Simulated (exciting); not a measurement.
# X-ray absorption near the N K edge of AlGa₃N₄ from the Bethe–Salpeter equation

AlGa₃N₄ in the monoclinic space group Pm; a = 5.146 Å, b = 3.167 Å, c = 5.484 Å and β = 90.0°. The absorbing N atom has one Al at 1.89 Å and three Ga at 1.95 Å as nearest neighbours. The N K edge comes from the Bethe–Salpeter equation on LDA bands in exciting, an all-electron program, with 31 empty bands on 3 × 4 × 3 k-points and a Lorentzian half width of 0.45 eV. The legend names which part of the interaction between the excited electron and the core hole is kept.

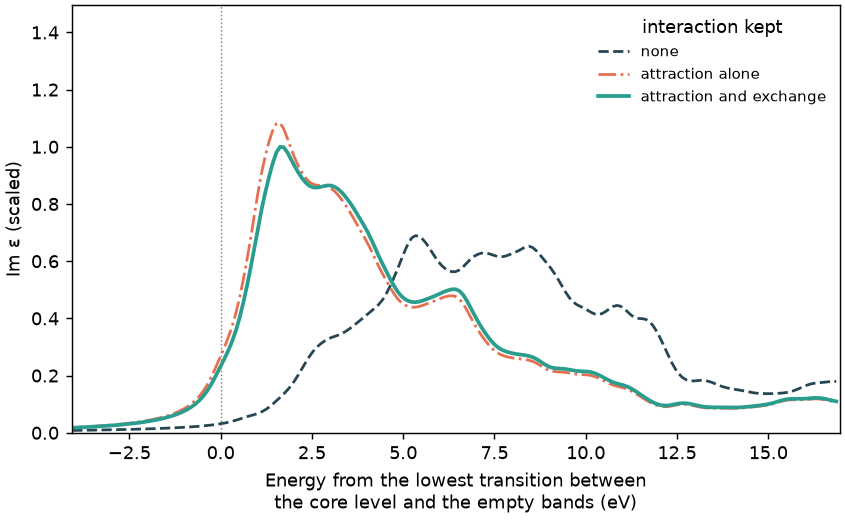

In the range drawn the curve without any interaction is highest at 5.4 and 8.4 eV, the one with the full interaction at 1.7 eV. Of the absorption drawn, the part below 3 eV rises from 8 to 38 %: the attraction between the electron and the hole moves weight down. The first bright line lies within 0.1 eV of the plot's zero. On 36 k-points such energies aren't converged. The exchange part pushes the other way: without it the part below 3 eV would be 41 %. Fine structure above the first lines is partly a ripple of the mesh. Absolute edge energies aren't given, since Kohn–Sham levels miss them by far. The crystal has four inequivalent N sites; this is one of them. The structure is taken as given: this run doesn't tell whether it is the form that the compound takes at room conditions.

Unless a measurement is named, the values are calculated.

Measured cost of the runs behind these results (exciting, LDA, LAPW, AlGa3N4, 8 atoms), on shared hosts:

| run | k-mesh | empty bands | hardware | wall time |
| --- | --- | --- | --- | --- |
| SCF | 3×6×3 | – | 4 MPI ranks of Intel Xeon at 2.70GHz | 6 min |
| core-level BSE, from stored matrix elements | 3×4×3 | 31 | 4 MPI ranks of Intel Xeon at 2.70GHz | 14 min |
| independent-particle core spectrum, from stored matrix elements | 3×4×3 | 31 | 4 threads of Intel Xeon at 2.70GHz | 3 s |
| core-level BSE without exchange, from stored matrix elements | 3×4×3 | 31 | 4 threads of Intel Xeon at 2.70GHz | 18 s |

Each time is that of one step. Some steps read the files of earlier runs, which need not all be listed here.
